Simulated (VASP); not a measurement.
# Infrared spectrum of K₂Se from first principles

K₂Se in the cubic space group Fm3̄m; a = 7.464 Å. Zone-centre modes computed with LDA in VASP (10 × 10 × 10 k-points), at the computed lattice constants. Each line is drawn with a width of 4 cm⁻¹, chosen for the plot; the lines are those of transverse modes, and the longitudinal ones of polar modes lie higher.

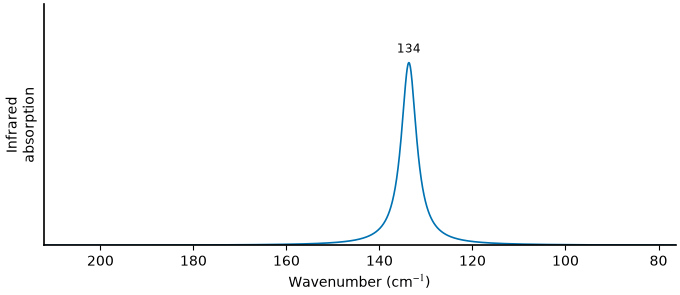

**At which wavenumber is the strongest infrared line?** 133.7 cm⁻¹.

**How many lines does the infrared spectrum show, counting those above 3 % of the strongest?** One, although there are 6 optical modes at the zone centre.

The run (VASP, DFPT phonons and dielectric response, LDA, K2Se, 3 atoms, k-mesh 10×10×10, cutoff 500 eV) took 23 min on 4 MPI ranks of AMD EPYC 7R13 (Zen 3), shared host.
